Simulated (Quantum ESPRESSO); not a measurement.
# Vibrational modes of LaGaO₃

LaGaO₃ (space group Pm3̄m, No. 221), a = 3.834 Å. The arrows show how the atoms move in three of the vibrations at the zone centre; half a period later all arrows turn round. Modes computed with LDA in Quantum ESPRESSO (a plane-wave cutoff of 748 eV and 8 × 8 × 8 k-points), at the computed lattice constants.

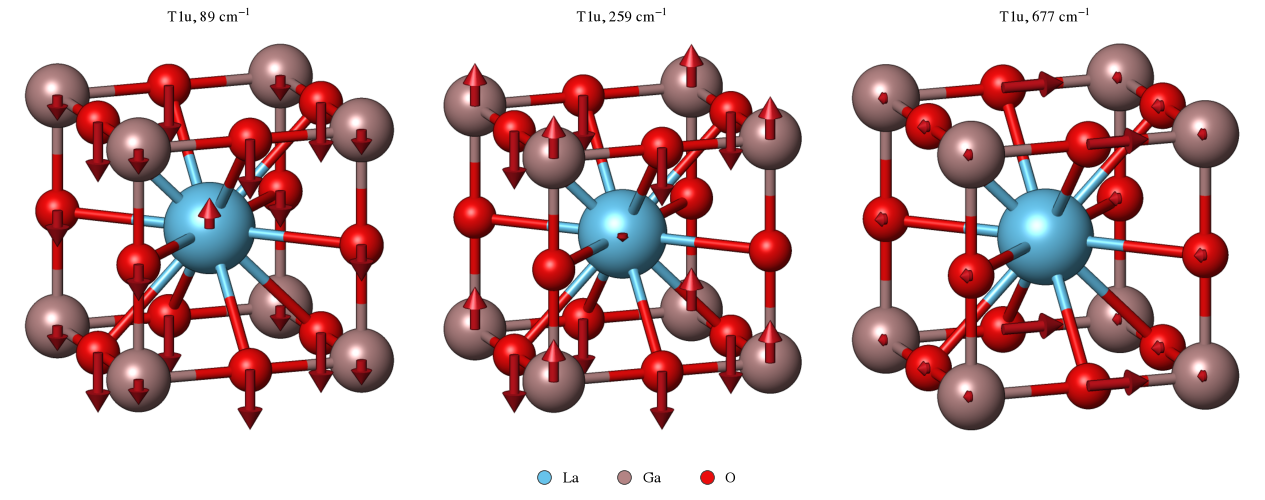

- The T1u mode at 89 cm⁻¹ is threefold, so the motion can also point elsewhere; in it O has 44 % of the kinetic energy.
- The T1u mode at 259 cm⁻¹ is threefold, so the motion can also point elsewhere; in it Ga has 52 % of the kinetic energy. It absorbs infrared light.
- The T1u mode at 677 cm⁻¹ is threefold, so the motion can also point elsewhere; in it O has 93 % of the kinetic energy.
- The electric field that a polar vibration sets up near the zone centre splits off a longitudinal mode at a higher frequency, which isn't drawn here.

The structure is taken as given: this run doesn't tell whether it is the form that the compound takes at room conditions.

Measured cost of this study's runs, whether or not they are used above (LDA, LaGaO3, 5 atoms, k-mesh 8×8×8, cutoff 55 Ry), on shared hosts:

| program | run | hardware | wall time |
| --- | --- | --- | --- |
| Quantum ESPRESSO's pw.x | SCF | 4 MPI ranks of Arm Neoverse V1 | 28 s |
| Quantum ESPRESSO's ph.x | phonons by linear response | 4 MPI ranks of Arm Neoverse V1 | 22 min |
| Quantum ESPRESSO's dynmat.x | zone-centre modes, IR and Raman | 1 thread of Arm Neoverse V1 | 0.45 s |

Each time is that of one step. Some steps read the files of earlier runs, which need not all be listed here.

[This study's Quantum ESPRESSO runs used version 7.5.]
